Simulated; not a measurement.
# C2H2ClFO: a spread of methods and bases

Aim: run C2H2ClFO under a spread of inputs, and see what each costs and gives.

Program: an electronic-structure code, Gaussian basis. Level of theory: the settings change from run to run. These are calculated values, not measurements.

## 1. The relaxed structure

An earlier PBE0-D4 in a triple-zeta def2 set relaxation fixed the geometry.

SMILES `FC1(Cl)CO1`, 7 atoms, charge 0, spin multiplicity 1.

Atoms are counted from 1 here; the program's logs count them from 0.

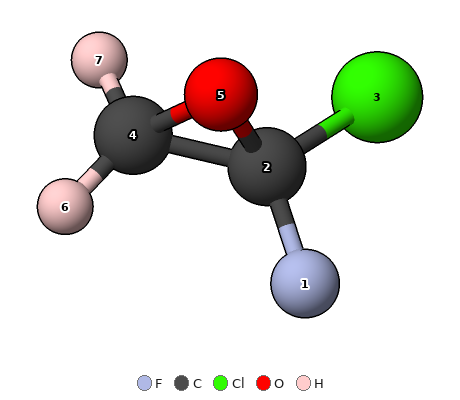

The geometry (fluorine light blue, carbon dark grey, chlorine green, oxygen red, hydrogen pink); atoms are numbered from 1 in the order of the file.

## 2. PBE0-DH/def2-SVP

Options: charge -1, multiplicity 2, atoms shaken by 0.03 Å.

File in.yaml:

```yaml
crystal:
  periodic: [false, false, false]
  atoms:
    - {symbol: F, position_ang: [0.112124, -1.021256, 1.407322]}
    - {symbol: C, position_ang: [0.118596, -0.602801, 0.174890]}
    - {symbol: Cl, position_ang: [-0.295182, -1.822969, -1.009092]}
    - {symbol: C, position_ang: [-0.176688, 0.821069, -0.136514]}
    - {symbol: O, position_ang: [1.157958, 0.140596, -0.138142]}
    - {symbol: H, position_ang: [-0.331118, 1.451106, 0.718235]}
    - {symbol: H, position_ang: [-0.533843, 1.022316, -1.013837]}
basis:
  gaussian: {orbitals: def2-SVP}
total_charge: -1
magnetization: {spin_polarized: true, initial_magnetization: 1}
hamiltonian: {xc: {name: PBE0-DH}}
output: {forces: true}
```

Started as:

```console
$ dft run in.yaml --threads 2 --pin off --events-out ev --progress --plain --max-ram 4352MiB
```

Output, cut to the lines that bear on the results:

```text
Functional definition: PBE0-DH
  name "PBE0-DH"
  cite "Brémond & Adamo, J. Chem. Phys. 135, 024106 (2011) doi:10.1063/1.3604569"
  cite "Perdew, Burke & Ernzerhof, Phys. Rev. Lett. 77, 3865 (1996) doi:10.1103/PhysRevLett.77.3865"
[...]
813 factors; integrals over basis functions are off by at most 1.3e-3 eV
[...]
mean field -19362.61952577 eV, -711.5631431173 hartree, gradient 4.6e-6 eV, S^2 0.759447; 4 other end points of the search recorded, 0 dependent functions left out
9 core orbitals not correlated: weight in the atoms' cores, before any rotation towards them, 1.000 or more for the frozen orbitals, at most 0.000 for the correlated occupied ones
reference -19362.61953730 eV, -711.5631435410 hartree; 16, 15 occupied and 59, 60 virtual orbitals, 813 factors
second order -26.22128490 eV of doubles, -0.00000000 eV of singles
[...]
Total energy: -19365.89719792 eV, -711.6835953469 hartree
Atom 0 at     0.112124    -1.021256     1.407322 Å, force     0.245260    -1.413017     2.897290 eV/Å
Atom 1 at     0.118596    -0.602801     0.174890 Å, force     0.268995     4.533673    -0.353903 eV/Å
Atom 2 at    -0.295182    -1.822969    -1.009092 Å, force    -0.984251    -4.222056    -3.165815 eV/Å
Atom 3 at    -0.176688     0.821069    -0.136514 Å, force    -0.880998     0.976249     5.435253 eV/Å
Atom 4 at     1.157958     0.140596    -0.138142 Å, force     4.364164    -2.004159     0.501777 eV/Å
Atom 5 at    -0.331118     1.451106     0.718235 Å, force    -0.131775     0.687467     0.267295 eV/Å
Atom 6 at    -0.533843     1.022316    -1.013837 Å, force    -2.881395     1.441843    -5.581896 eV/Å
Dipole moment:    -0.085352    -0.268852     0.174554 e Å
```

Wall time 12 s (2 threads of Arm Neoverse V1, shared host).

Largest force 6.445 eV/Å, ⟨S²⟩ 0.759.

## 3. r2SCAN/pcseg-2

This run has charge -1, multiplicity 2, coordinates scaled by 0.92, the search for lower states set to full.

File in.yaml:

```yaml
crystal:
  periodic: [false, false, false]
  atoms:
    - {symbol: F, position_ang: [0.101751, -1.002096, 1.282776]}
    - {symbol: C, position_ang: [0.111675, -0.562513, 0.133104]}
    - {symbol: Cl, position_ang: [-0.270648, -1.727953, -0.902508]}
    - {symbol: C, position_ang: [-0.146658, 0.722036, -0.099360]}
    - {symbol: O, position_ang: [1.073868, 0.177484, -0.154480]}
    - {symbol: H, position_ang: [-0.291772, 1.329715, 0.679629]}
    - {symbol: H, position_ang: [-0.521821, 1.000769, -0.981021]}
basis:
  gaussian: {orbitals: pcseg-2}
total_charge: -1
magnetization: {spin_polarized: true, initial_magnetization: 1}
hamiltonian: {xc: {name: r2SCAN}}
scf: {lower_state_search: full}
```

Same command.

Output, cut to the lines that bear on the results:

```text
Functional definition: r2SCAN
  name "r2SCAN"
  cite "Furness, Kaplan, Ning, Perdew & Sun, J. Phys. Chem. Lett. 11, 8208 (2020) doi:10.1021/acs.jpclett.0c02405"
  cite "Furness, Kaplan, Ning, Perdew & Sun, J. Phys. Chem. Lett. 11, 9248 (2020) doi:10.1021/acs.jpclett.0c03077"
  parent r2scan
[...]
1003 factors; their error is unknown
[...]
mean field -19386.79814337 eV, -712.4516909251 hartree, gradient 5.6e-5 eV, S^2 0.750809; 9 other end points of the search recorded, 0 dependent functions left out
reference -19386.79815593 eV, -712.4516913866 hartree; 25, 24 occupied and 157, 158 virtual orbitals, 1003 factors
Total energy: -19386.79815593 eV, -712.4516913866 hartree
```

Run time: 52 s. Hardware: 2 threads of Arm Neoverse V1, shared host; peak memory 0.55 GiB.

⟨S²⟩ 0.751.

## 4. r2SCAN50/def2-SVP

File in.yaml:

```yaml
crystal:
  periodic: [false, false, false]
  atoms:
    - {symbol: F, position_ang: [0.110598, -1.089235, 1.394322]}
    - {symbol: C, position_ang: [0.121386, -0.611427, 0.144678]}
    - {symbol: Cl, position_ang: [-0.294182, -1.878210, -0.980987]}
    - {symbol: C, position_ang: [-0.159411, 0.784822, -0.108000]}
    - {symbol: O, position_ang: [1.167248, 0.192917, -0.167913]}
    - {symbol: H, position_ang: [-0.317144, 1.445343, 0.738727]}
    - {symbol: H, position_ang: [-0.567197, 1.087792, -1.066327]}
basis:
  gaussian: {orbitals: def2-SVP}
hamiltonian: {xc: {name: r2SCAN50}}
```

Same command.

Output, cut to the lines that bear on the results:

```text
Functional definition: r2SCAN50
  name "r2SCAN50"
  cite "Bursch, Neugebauer, Ehlert & Grimme, J. Chem. Phys. 156, 134105 (2022) doi:10.1063/5.0086040"
  cite "Furness, Kaplan, Ning, Perdew & Sun, J. Phys. Chem. Lett. 11, 8208 (2020) doi:10.1021/acs.jpclett.0c02405"
  cite "Furness, Kaplan, Ning, Perdew & Sun, J. Phys. Chem. Lett. 11, 9248 (2020) doi:10.1021/acs.jpclett.0c03077"
  parent r2scan
[...]
812 factors; integrals over basis functions are off by at most 1.3e-3 eV
[...]
mean field -19376.32315645 eV, -712.0667422559 hartree, gradient 3.8e-5 eV, S^2 0.000000; 0 other end points of the search recorded, 0 dependent functions left out
reference -19376.32315962 eV, -712.0667423725 hartree; 24, 24 occupied and 60, 60 virtual orbitals, 812 factors
Total energy: -19376.32315962 eV, -712.0667423725 hartree
```

Run time: 2.7 s. Hardware: 2 threads of Arm Neoverse V1, shared host.

## 5. revPBE0/def2-TZVP

Set apart from the defaults: D4 dispersion.

in.yaml: that of step 4 with these lines changed.

```diff
@@ -11,3 +11,3 @@
 basis:
-  gaussian: {orbitals: def2-SVP}
-hamiltonian: {xc: {name: r2SCAN50}}
+  gaussian: {orbitals: def2-TZVP}
+hamiltonian: {xc: {name: revPBE0}, dispersion: d4}
```

Launched as before.

Output, cut to the lines that bear on the results:

```text
Functional definition: revPBE0
  name "revPBE0"
  cite "Zhang & Yang, Phys. Rev. Lett. 80, 890 (1998) doi:10.1103/PhysRevLett.80.890"
  cite "Adamo & Barone, J. Chem. Phys. 110, 6158 (1999) doi:10.1063/1.478522"
  cite "Perdew, Burke & Ernzerhof, Phys. Rev. Lett. 77, 3865 (1996) doi:10.1103/PhysRevLett.77.3865"
[...]
1023 factors; their error is unknown
[...]
mean field -19389.74019157 eV, -712.5598092022 hartree, gradient 7.1e-5 eV, S^2 0.000000; 0 other end points of the search recorded, 0 dependent functions left out
reference -19389.74021941 eV, -712.5598102252 hartree; 24, 24 occupied and 149, 149 virtual orbitals, 1023 factors
Total energy: -19390.06717050 eV, -712.5718254562 hartree
```

Wall time 2.7 s (2 threads of Arm Neoverse V1, shared host).

## 6. wB97M-V/ANO-RCC-VTZP

in.yaml: that of step 5 with these lines changed.

```diff
@@ -11,3 +11,3 @@
 basis:
-  gaussian: {orbitals: def2-TZVP}
-hamiltonian: {xc: {name: revPBE0}, dispersion: d4}
+  gaussian: {orbitals: ANO-RCC-VTZP}
+hamiltonian: {xc: {name: wB97M-V}}
```

The command is unchanged.

Output, cut to the lines that bear on the results:

```text
Functional definition: wB97M-V
  name "wB97M-V"
  cite "Mardirossian & Head-Gordon, J. Chem. Phys. 144, 214110 (2016) doi:10.1063/1.4952647"
  cite "Becke, J. Chem. Phys. 107, 8554 (1997) doi:10.1063/1.475007"
  cite "Vydrov & Van Voorhis, J. Chem. Phys. 133, 244103 (2010) doi:10.1063/1.3521275"
  # Of w^i u^j: cxij and so on, Table III.
[...]
  gx(w, u) = 1 - cx + cx01*u + cx10*w
  gss(w, u) = css00 + css04*u^4 + css10*w + css20*w^2 + css43*w^4*u^3
  gos(w, u) = cos00 + cos10*w + (cos20 + cos21*u)*w^2 + (cos60 + cos61*u)*w^6
[...]
      + integral(e_c_pw_mod_opposite_spin*gos(b97_w_opposite, b97_u_opposite)) + vv10(b, c)
1297 factors; their error is unknown
291 factors; integrals over basis functions are off by at most 9.6e-6 eV
[...]
mean field -19435.91629272 eV, -714.2567496203 hartree, gradient 8.3e-5 eV, S^2 0.000000; 0 other end points of the search recorded, 0 dependent functions left out
reference -19435.91636738 eV, -714.2567523639 hartree; 24, 24 occupied and 158, 158 virtual orbitals, 1297 factors
Total energy: -19435.91636738 eV, -714.2567523639 hartree
Relativity: scalar
```

It took 16 s on 2 threads of Arm Neoverse V1, shared host; peak memory 0.49 GiB.

## 7. revPBE/def2-mTZVPP

Options: density fitting with cc-pVTZ-jkfit, D3(BJ) with three-body dispersion.

in.yaml: that of step 6 with these lines changed.

```diff
@@ -11,3 +11,4 @@
 basis:
-  gaussian: {orbitals: ANO-RCC-VTZP}
-hamiltonian: {xc: {name: wB97M-V}}
+  gaussian: {orbitals: def2-mTZVPP, fitting: {mean_field: cc-pVTZ-jkfit}}
+hamiltonian: {xc: {name: revPBE}, dispersion: d3bjatm}
+output: {forces: true}
```

The command is unchanged.

Output, cut to the lines that bear on the results:

```text
Functional definition: revPBE
  name "revPBE"
  cite "Zhang & Yang, Phys. Rev. Lett. 80, 890 (1998) doi:10.1103/PhysRevLett.80.890"
  cite "Perdew, Burke & Ernzerhof, Phys. Rev. Lett. 77, 3865 (1996) doi:10.1103/PhysRevLett.77.3865"
[...]
497 factors; integrals over basis functions are off by at most 2.4e-1 eV
[...]
mean field -19390.28073332 eV, -712.5796737451 hartree, gradient 2.8e-5 eV, S^2 0.000000; 0 other end points of the search recorded, 0 dependent functions left out
[...]
reference -19390.28076822 eV, -712.5796750277 hartree; 24, 24 occupied and 99, 99 virtual orbitals, 497 factors
Total energy: -19390.61217832 eV, -712.5918541241 hartree
Atom 0 at     0.110598    -1.089235     1.394322 Å, force    -0.042886    -0.463334     1.168187 eV/Å
Atom 1 at     0.121386    -0.611427     0.144678 Å, force    -0.319105    -0.021580    -0.141320 eV/Å
Atom 2 at    -0.294182    -1.878210    -0.980987 Å, force    -0.252396    -0.708807    -0.648538 eV/Å
Atom 3 at    -0.159411     0.784822    -0.108000 Å, force    -0.633774     0.565787    -0.054475 eV/Å
Atom 4 at     1.167248     0.192917    -0.167913 Å, force     1.457223     0.278427    -0.282039 eV/Å
Atom 5 at    -0.317144     1.445343     0.738727 Å, force    -0.068543     0.225780     0.234241 eV/Å
Atom 6 at    -0.567197     1.087792    -1.066327 Å, force    -0.140519     0.123726    -0.276056 eV/Å
Dipole moment:    -0.263109     0.351040    -0.054830 e Å
```

Wall time 1.4 s (2 threads of Arm Neoverse V1, shared host).

Largest force 1.510 eV/Å, dipole 2.12 D.

## 8. B3LYP5/cc-pVTZ-DK

This run has charge +1, multiplicity 2, atoms shaken by 0.15 Å, a grid of angular degree 23.

File in.yaml:

```yaml
crystal:
  periodic: [false, false, false]
  atoms:
    - {symbol: F, position_ang: [-0.001198, -1.038864, 1.379683]}
    - {symbol: C, position_ang: [-0.154380, -0.608704, 0.060889]}
    - {symbol: Cl, position_ang: [-0.264385, -1.883965, -0.998657]}
    - {symbol: C, position_ang: [-0.217550, 0.999749, 0.069467]}
    - {symbol: O, position_ang: [1.012783, 0.189603, -0.208781]}
    - {symbol: H, position_ang: [-0.381068, 1.477680, 0.503465]}
    - {symbol: H, position_ang: [-0.484555, 1.005937, -1.121082]}
basis:
  gaussian: {orbitals: cc-pVTZ-DK, final_grid: {core_spheres: 8, valence_spheres: 7, degree: 23}}
total_charge: 1
magnetization: {spin_polarized: true, initial_magnetization: 1}
hamiltonian: {xc: {name: B3LYP5}}
output: {forces: true}
```

Same command.

Output, cut to the lines that bear on the results:

```text
Functional definition: B3LYP5
  name "B3LYP5"
  cite "Stephens, Devlin, Chabalowski & Frisch, J. Phys. Chem. 98, 11623 (1994) doi:10.1021/j100096a001"
  cite "Becke, Phys. Rev. A 38, 3098 (1988) doi:10.1103/PhysRevA.38.3098"
  cite "Lee, Yang & Parr, Phys. Rev. B 37, 785 (1988) doi:10.1103/PhysRevB.37.785"
  cite "Vosko, Wilk & Nusair, Can. J. Phys. 58, 1200 (1980) doi:10.1139/p80-159"
[...]
1053 factors; their error is unknown
[...]
mean field -19413.12462118 eV, -713.4191711400 hartree, gradient 1.4e-5 eV, S^2 0.755043; 2 other end points of the search recorded, 0 dependent functions left out
[...]
reference -19413.12483396 eV, -713.4191789596 hartree; 24, 23 occupied and 158, 159 virtual orbitals, 1053 factors
Total energy: -19413.12483396 eV, -713.4191789596 hartree
Relativity: scalar
Atom 0 at    -0.001198    -1.038864     1.379683 Å, force    -0.606370     0.714637    -2.146321 eV/Å
Atom 1 at    -0.154380    -0.608704     0.060889 Å, force     1.725675    -0.190006     3.492631 eV/Å
Atom 2 at    -0.264385    -1.883965    -0.998657 Å, force    -1.264509    -0.243939    -0.682679 eV/Å
Atom 3 at    -0.217550     0.999749     0.069467 Å, force    14.439919   -46.033049   -44.559775 eV/Å
Atom 4 at     1.012783     0.189603    -0.208781 Å, force    -0.796181     2.831140     2.371299 eV/Å
Atom 5 at    -0.381068     1.477680     0.503465 Å, force   -13.044428    41.915816    38.883173 eV/Å
Atom 6 at    -0.484555     1.005937    -1.121082 Å, force    -0.454107     1.005401     2.641671 eV/Å
Dipole moment:    -0.264767     0.723610    -0.293759 e Å
```

Wall time 9.5 s (2 threads of Arm Neoverse V1, shared host); peak memory 0.49 GiB.

Largest force 65.674 eV/Å, ⟨S²⟩ 0.755.

## 9. r2SCAN0/aug-pcseg-2

This run has multiplicity 3, atoms shaken by 0.08 Å.

File in.yaml:

```yaml
crystal:
  periodic: [false, false, false]
  atoms:
    - {symbol: F, position_ang: [0.271113, -1.070038, 1.473821]}
    - {symbol: C, position_ang: [-0.033798, -0.642178, 0.136448]}
    - {symbol: Cl, position_ang: [-0.338197, -1.825696, -0.876477]}
    - {symbol: C, position_ang: [-0.242583, 0.673046, 0.063667]}
    - {symbol: O, position_ang: [1.190387, 0.104434, -0.173973]}
    - {symbol: H, position_ang: [-0.345450, 1.605476, 0.652992]}
    - {symbol: H, position_ang: [-0.439454, 1.080202, -1.127687]}
basis:
  gaussian: {orbitals: aug-pcseg-2}
magnetization: {spin_polarized: true, initial_magnetization: 2}
hamiltonian: {xc: {name: r2SCAN0}}
```

The command is unchanged.

Output, cut to the lines that bear on the results:

```text
Functional definition: r2SCAN0
  name "r2SCAN0"
  cite "Bursch, Neugebauer, Ehlert & Grimme, J. Chem. Phys. 156, 134105 (2022) doi:10.1063/5.0086040"
  cite "Furness, Kaplan, Ning, Perdew & Sun, J. Phys. Chem. Lett. 11, 8208 (2020) doi:10.1021/acs.jpclett.0c02405"
  cite "Furness, Kaplan, Ning, Perdew & Sun, J. Phys. Chem. Lett. 11, 9248 (2020) doi:10.1021/acs.jpclett.0c03077"
  parent r2scan
[...]
1261 factors; their error is unknown
[...]
mean field -19382.26707142 eV, -712.2851771024 hartree, gradient 4.7e-5 eV, S^2 2.015216; 2 other end points of the search recorded, 0 dependent functions left out
reference -19382.26710470 eV, -712.2851783251 hartree; 25, 23 occupied and 255, 257 virtual orbitals, 1261 factors
Total energy: -19382.26710470 eV, -712.2851783251 hartree
```

Wall time 64 s (2 threads of Arm Neoverse V1, shared host); peak memory 1.4 GiB.

⟨S²⟩ 2.015.

## 10. B3LYP5/ANO-RCC-VTZP

This run has atoms shaken by 0.15 Å.

File in.yaml:

```yaml
crystal:
  periodic: [false, false, false]
  atoms:
    - {symbol: F, position_ang: [0.040135, -1.025400, 1.501829]}
    - {symbol: C, position_ang: [-0.197598, -0.338774, -0.071705]}
    - {symbol: Cl, position_ang: [-0.381401, -1.899077, -1.114981]}
    - {symbol: C, position_ang: [-0.092920, 0.803541, -0.040908]}
    - {symbol: O, position_ang: [1.201018, 0.325247, -0.088465]}
    - {symbol: H, position_ang: [-0.270831, 1.378612, 0.438584]}
    - {symbol: H, position_ang: [-0.304436, 1.174315, -0.895299]}
basis:
  gaussian: {orbitals: ANO-RCC-VTZP}
hamiltonian: {xc: {name: B3LYP5}}
output: {forces: true}
```

The command is unchanged.

Output, cut to the lines that bear on the results:

```text
Functional definition: B3LYP5
  name "B3LYP5"
  cite "Stephens, Devlin, Chabalowski & Frisch, J. Phys. Chem. 98, 11623 (1994) doi:10.1021/j100096a001"
  cite "Becke, Phys. Rev. A 38, 3098 (1988) doi:10.1103/PhysRevA.38.3098"
  cite "Lee, Yang & Parr, Phys. Rev. B 37, 785 (1988) doi:10.1103/PhysRevB.37.785"
  cite "Vosko, Wilk & Nusair, Can. J. Phys. 58, 1200 (1980) doi:10.1139/p80-159"
[...]
1302 factors; their error is unknown
[...]
mean field -19424.80332654 eV, -713.8483556456 hartree, gradient 4.1e-5 eV, S^2 0.000000; 0 other end points of the search recorded, 0 dependent functions left out
[...]
reference -19424.80360794 eV, -713.8483659869 hartree; 24, 24 occupied and 158, 158 virtual orbitals, 1302 factors
Total energy: -19424.80360794 eV, -713.8483659869 hartree
Relativity: scalar
Atom 0 at     0.040135    -1.025400     1.501829 Å, force    -1.571471     1.258579    -3.315260 eV/Å
Atom 1 at    -0.197598    -0.338774    -0.071705 Å, force     3.707168   -26.665097     3.716372 eV/Å
Atom 2 at    -0.381401    -1.899077    -1.114981 Å, force    -0.297669     3.095452     1.437071 eV/Å
Atom 3 at    -0.092920     0.803541    -0.040908 Å, force     7.089296     0.957006   -14.197959 eV/Å
Atom 4 at     1.201018     0.325247    -0.088465 Å, force    -0.074010    -2.312724    -0.535291 eV/Å
Atom 5 at    -0.270831     1.378612     0.438584 Å, force    -7.016314    20.710090    19.485257 eV/Å
Atom 6 at    -0.304436     1.174315    -0.895299 Å, force    -1.837000     2.956695    -6.590191 eV/Å
Dipole moment:    -0.456249     0.475283    -0.525428 e Å
```

Run time: 10 s. Hardware: 2 threads of Arm Neoverse V1, shared host; peak memory 0.54 GiB.

Largest force 29.288 eV/Å, dipole 4.05 D.

## 11. The runs in one table

```
               level  charge  multiplicity  geometry  functions  energy (eV)   time
    PBE0-DH/def2-SVP      -1             2    shaken         84   -19365.897   12 s
      r2SCAN/pcseg-2      -1             2    scaled        182   -19386.798   52 s
   r2SCAN50/def2-SVP       0             1   relaxed         84   -19376.323  2.7 s
   revPBE0/def2-TZVP       0             1   relaxed        173   -19390.067  2.7 s
wB97M-V/ANO-RCC-VTZP       0             1   relaxed        182   -19435.916   16 s
  revPBE/def2-mTZVPP       0             1   relaxed        123   -19390.612  1.4 s
   B3LYP5/cc-pVTZ-DK       1             2    shaken        182   -19413.125  9.5 s
 r2SCAN0/aug-pcseg-2       0             3    shaken        280   -19382.267   64 s
 B3LYP5/ANO-RCC-VTZP       0             1    shaken        182   -19424.804   10 s
```

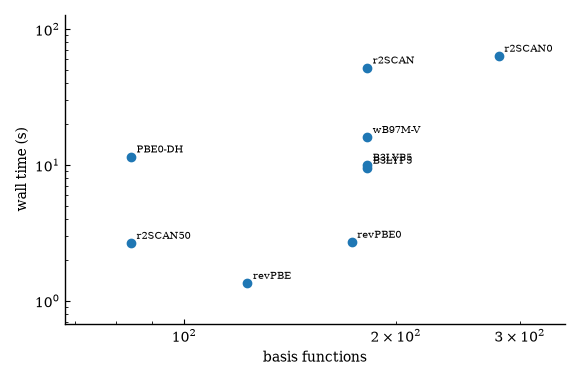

Wall time against the number of basis functions (shared host).

## 12. What came out

| quantity | value |
| --- | --- |
| runs | 9 |
| quickest | revPBE/def2-mTZVPP, 1.4 s |
| slowest | r2SCAN0/aug-pcseg-2, 64 s |
| spread of total energies, same state and geometry | 59.6 eV |

What this shows: r2SCAN0/aug-pcseg-2 took 47 times as long as revPBE/def2-mTZVPP. The jobs differ in tasks and options as well as level. The totals spread over 60 eV; they can't be compared across methods or bases. Some of these runs are scalar-relativistic and others not, which shifts the totals of all-electron atoms past neon by eV; core potentials, where a basis has them, take the core out of the total altogether. At the PBE0-D4/def2-TZVP geometry and in the same state, runs without warnings or point charges leave forces up to 1.51 eV/Å (revPBE/def2-mTZVPP), against 29.3 eV/Å where the atoms were moved.
